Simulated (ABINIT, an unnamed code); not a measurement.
# A GW chain in ABINIT: BeS (F-43m), part 3 of 3

Wanted: ground state, empty states, screening and self-energy for BeS (F-43m).

ABINIT 10.8.3.22 (patched build); PBE and many-body steps on it, plane waves. Known limits of the many-body steps: not at the basis limit; coarse k mesh.

So far. Step 4 (Empty states on the mesh, 4×4×4 mesh, 34 bands): On this mesh the gap is 3.114 eV. Step 5 (Screening, 4×4×4 mesh, 30 bands, screening to 119.7 eV): Local fields lower ε∞ by 14 %. On a Γ-centred mesh this coarse the value itself is usually too large, while a short band sum pulls it down.

The database entry behind the starting cell differs from later determinations by our own check (0.1 to 0.3 % short, probably kX units), so it need not match the best structure at ambient conditions.

## Step 6: Self-energy, 4×4×4 mesh, 30 bands, screening to 119.7 eV

The self-energy is evaluated for the states that the input lists, and the levels follow from it, in one-shot runs by the linearised quasiparticle equation.

This step: G0W0 on PBE, plane waves, norm-conserving pseudopotentials.

Input file run.abi:

```
acell 3*1.0 Angstrom
rprim 
  0.000000000000 2.425000000000 2.425000000000
  2.425000000000 -0.000000000000 2.425000000000
  2.425000000000 2.425000000000 -0.000000000000
ntypat 2
znucl 4 16
natom 2
typat 1 2
xred 
  0.000000000000 0.000000000000 0.000000000000
  0.250000000000 0.250000000000 0.250000000000
pp_dirpath "pseudos"
pseudos "Be.upf, S.upf"
ecut 38
ngkpt 4 4 4
nshiftk 1
shiftk 0 0 0
kptopt 1
chksymbreak 0
istwfk *1
occopt 1
irdwfk 1
optdriver 4
nband 30
gwcalctyp 0
ecutsigx 38
symsigma 1
nkptgw 2
kptgw 
  0.0000000000 0.0000000000 0.0000000000
  0.5000000000 0.5000000000 0.0000000000
bdgw 
  3 8
  4 7
ecuteps 4.4
irdscr 1
ppmodel 1
indata_prefix "in"
outdata_prefix "out"
tmpdata_prefix "tmp"
```

Command:

```bash
abinit run.abi > log
```

Numbers of over 12 decimals in the logs are rounded to 6 here.

The log of the run:

```text
.Version 10.8.3.22 of ABINIT. v10.8.2 released Aug 2026.

 Symmetries : space group F-4 3 m (#216); Bravais cF (face-center cubic)
[... echo of the input left out ...]
== DATASET  1 ==================================================================
-   mpi_nproc: 1, omp_nthreads: -1 (-1 if OMP is not activated)

--- !DatasetInfo
iteration_state: {dtset: 1, }
dimensions: {natom: 2, nkpt: 8, mband: 30, nsppol: 1, nspinor: 1, nspden: 1, mpw: 2180, }
cutoff_energies: {ecut:  38.0, pawecutdg:  -1.0, }
electrons: {nelect:   1.00000000E+01, charge:   0.00000000E+00, occopt:   1.00000000E+00, tsmear:   1.00000000E-02, }

 SIGMA: Calculation of the GW corrections

 Based on a program developped by R.W. Godby, V. Olevano, G. Onida, and L. Reining.
 Incorporated in ABINIT by V. Olevano, G.-M. Rignanese, and M. Torrent.
.Using double precision arithmetic ; gwpc =  8

[... cell and pseudopotentials left out ...]
--------------------------------------------------------------------------------

 ==== K-mesh for the wavefunctions ====
 Number of points in the irreducible wedge :     8
[... list of points left out ...]
 Together with 24 symmetry operations and time-reversal symmetry
 yields    64 points in the full Brillouin Zone.

 ==== Q-mesh for screening function ====
 Number of points in the irreducible wedge :     8
[... list of points left out ...]
 Together with 24 symmetry operations and time-reversal symmetry
 yields    64 points in the full Brillouin Zone.

 vcoul_init : cutoff-mode = AUXILIARY_FUNCTION
 q-points for optical limit:   1
     1)      0.000010    0.000020    0.000030
 setmesh: FFT mesh size selected  =    36x   36x   36
          total number of points  =        46656

 Number of electrons calculated from density =   10.0000; Expected =   10.0000
 average of density, n =  0.051956
 r_s =    1.6625
 omega_plasma =   21.9874 [eV]

 === KS Band Gaps ===
  >>>> For spin  1
   Minimum direct gap =   5.6639 [eV], located at k-point      :   0.0000  0.0000  0.0000
   Fundamental gap    =   3.1135 [eV], Top of valence bands at :   0.0000  0.0000  0.0000
                                       Bottom of conduction at :   0.5000  0.5000  0.0000
 SIGMA fundamental parameters:
 PLASMON POLE MODEL  1
 number of plane-waves for SigmaX                 2109
 number of plane-waves for SigmaC and W             65
 number of plane-waves for wavefunctions          2109
 number of bands                                    30
 number of independent spin polarizations            1
 number of spinorial components                      1
 number of k-points in IBZ                           8
 number of q-points in IBZ                           8
 number of symmetry operations                      24
 number of k-points in BZ                           64
 number of q-points in BZ                           64
 number of frequencies for dSigma/dE                 9
 frequency step for dSigma/dE [eV]                0.25
 number of omega for Sigma on real axis              0
 max omega for Sigma on real axis  [eV]           0.00
 zcut for avoiding poles [eV]                     0.10

 EPSILON^-1 parameters (SCR file):
 dimension of the eps^-1 matrix on file             65
 dimension of the eps^-1 matrix used                65
 number of plane-waves for wavefunctions          2109
 number of bands                                    30
 number of q-points in IBZ                           8
 number of frequencies                               2
 number of real frequencies                          1
 number of imag frequencies                          1

 matrix elements of self-energy operator (all in [eV])

 Perturbative Calculation

--- !SelfEnergy_ee
iteration_state: {dtset: 1, }
kpoint     : [   0.000,    0.000,    0.000, ]
spin       : 1
KS_gap     :    5.664
QP_gap     :    7.448
Delta_QP_KS:    1.784
data: !SigmaeeData |
     Band     E0 <VxcDFT>   SigX SigC(E0)      Z dSigC/dE  Sig(E)    E-E0       E
        3   3.822 -13.734 -16.694   2.208   0.799  -0.252 -14.334  -0.601   3.221
        4   3.822 -13.734 -16.694   2.208   0.799  -0.252 -14.334  -0.601   3.221
        5   3.822 -13.734 -16.694   2.208   0.799  -0.252 -14.334  -0.601   3.221
        6   9.486 -11.063  -5.752  -3.860   0.815  -0.227  -9.880   1.183  10.669
        7   9.486 -11.063  -5.752  -3.860   0.815  -0.227  -9.880   1.183  10.669
        8   9.486 -11.063  -5.752  -3.860   0.815  -0.227  -9.880   1.183  10.669

--- !SelfEnergy_ee
iteration_state: {dtset: 1, }
kpoint     : [   0.500,    0.500,    0.000, ]
spin       : 1
KS_gap     :    5.752
QP_gap     :    7.229
Delta_QP_KS:    1.477
data: !SigmaeeData |
     Band     E0 <VxcDFT>   SigX SigC(E0)      Z dSigC/dE  Sig(E)    E-E0       E
        4   1.183 -12.598 -16.427   2.789   0.788  -0.268 -13.418  -0.820   0.364
        5   1.183 -12.598 -16.427   2.789   0.788  -0.268 -13.418  -0.820   0.364
        6   6.935  -9.342  -5.026  -3.521   0.827  -0.209  -8.684   0.658   7.593
        7   8.740 -10.497  -5.690  -3.654   0.821  -0.218  -9.550   0.947   9.687

== END DATASET(S) ==============================================================
================================================================================

 -outvars: echo values of variables after computation  --------
           etotal      0.0000000000E+00
            nband          30
             nkpt           8
          spgroup         216
 [... the other variables as echoed above ...]

 Calculation completed.
```

This step gave:

```
G0W0 gap on the points computed              : 4.372 eV
starting gap on the mesh                     : 3.114 eV
k of the valence top                         : 0, 0, 0
k of the conduction bottom                   : 0.5, 0.5, 0
Z at the valence top                         : 0.799
Z at the conduction bottom                   : 0.827
least direct G0W0 gap on the computed points : 7.229 eV
```

The gap on the mesh goes from 3.11 eV to 4.37 eV, a correction of +1.26 eV.

Limits: finite bands, cutoff and mesh; coarse k mesh. v1 is the top filled band, c1 the lowest empty one. The levels before and after the correction (eV, zero at the valence-band top of each column):

|  | conduction bottom | valence top |
| --- | --- | --- |
| Kohn-Sham | 3.11 | 0.00 |
| G0W0 | 4.37 | 0.00 |

|  | level | energy (eV) |
| --- | --- | --- |
| Kohn-Sham | Γ v3-v1 | 0.000 |
| Kohn-Sham | Γ c1-c3 | 5.664 |
| Kohn-Sham | (0.5 0.5 0) v2-v1 | -2.638 |
| Kohn-Sham | (0.5 0.5 0) c1 | 3.114 |
| Kohn-Sham | (0.5 0.5 0) c2 | 4.918 |
| G0W0 | Γ v3-v1 | 0.000 |
| G0W0 | Γ c1-c3 | 7.448 |
| G0W0 | (0.5 0.5 0) v2-v1 | -2.857 |
| G0W0 | (0.5 0.5 0) c1 | 4.372 |
| G0W0 | (0.5 0.5 0) c2 | 6.466 |

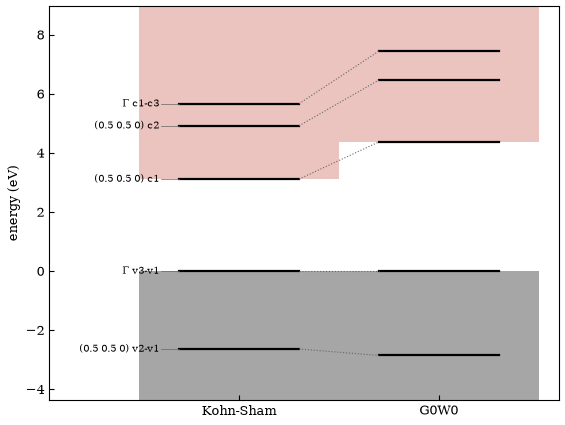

Levels before and after the correction. Shaded: valence and conduction bands.

## Step 8: Outcome

```yaml
pbe_gap: 3.11 eV, indirect
g0w0_gap_on_the_mesh: 4.37 eV
gw_settings: 4×4×4 mesh, 30 bands, screening to 119.7 eV, Godby-Needs plasmon pole
known_limits: not at the basis limit; coarse k mesh
```

In words: G0W0 moves the gap on the mesh from 3.11 eV to 4.37 eV (+1.26 eV), with Z of 0.80 and 0.83 at the edges. Local fields lower the RPA ε∞ on this mesh from 6.63 to 5.73; a Γ-centred mesh this coarse tends to raise both, most where the direct gap is narrow, while a short band sum lowers them. Only 2 of the mesh's irreducible points were corrected, so a valley elsewhere could overtake. Bands and cutoff are finite, so the gap is not at the basis limit. The miss can reach some tenths of an eV and take either sign; the mesh is an error of its own. In the G0W0 run levels were corrected at 2 k points alone, so a gap called «on the mesh» is the least over those, and an edge elsewhere would be missed. The 4×4×4 mesh is coarse for this cell, which bears on the long-range parts of exchange and screening.

[Paths, hosts, dates, memory and timing lines, banners, echoed tables and standing remarks are left out of the program output.]

[Logs are printed without paths, hosts, clocks, repeated set-up lines and the standing remarks that a program may print on its own settings, such as how far it seeks lower states.]

[Runs of the session that timed out or met a known fault of the program may be left out.]

[Hosts, paths, dates, database ids (printed as entryN), source tags and the programs' standing remarks are cut or masked in the printed files.]

[G0W0 gaps are taken among the corrected bands and points alone; a level outside them can change the order at an edge.]

[Where the unnamed code stands beside ABINIT at settings called matched, ABINIT's density can come from a denser mesh and the files from another edition; pairs whose starting gaps differed by over 0.03 eV were left out, so agreement reads better than it is.]
